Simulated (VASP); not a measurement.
# Magnetic order in a calculation of HoBi₂IO₄

HoBi₂IO₄, tetragonal, space group P4/mmm (No. 123). Collinear spins, PBEsol in VASP. Arrows show the moments; their direction in space is only a way to draw them. Other atoms are drawn small. Thin lines mark a cell that repeats in the calculation.

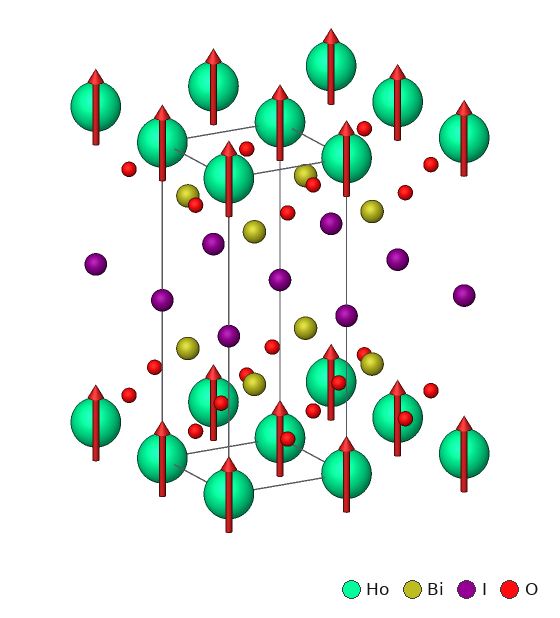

The Ho atoms carry 3.83 μB each, as VASP attributes them to the atoms. The cell that ran holds one such atom, so the moments of all Ho atoms are parallel by construction. Without a Hubbard U, PBEsol tends to make the moments of such a compound too small and may leave it a metal where the real one insulates. One run doesn't tell whether another order has a lower energy.

The run (VASP, SCF, PBEsol, spin-polarised, HoBi2IO4, 8 atoms, k-mesh 5×5×2, cutoff 480 eV) took 4.1 min on 2 MPI ranks of Intel Xeon Platinum 8375C at 2.90GHz (Ice Lake), shared host.
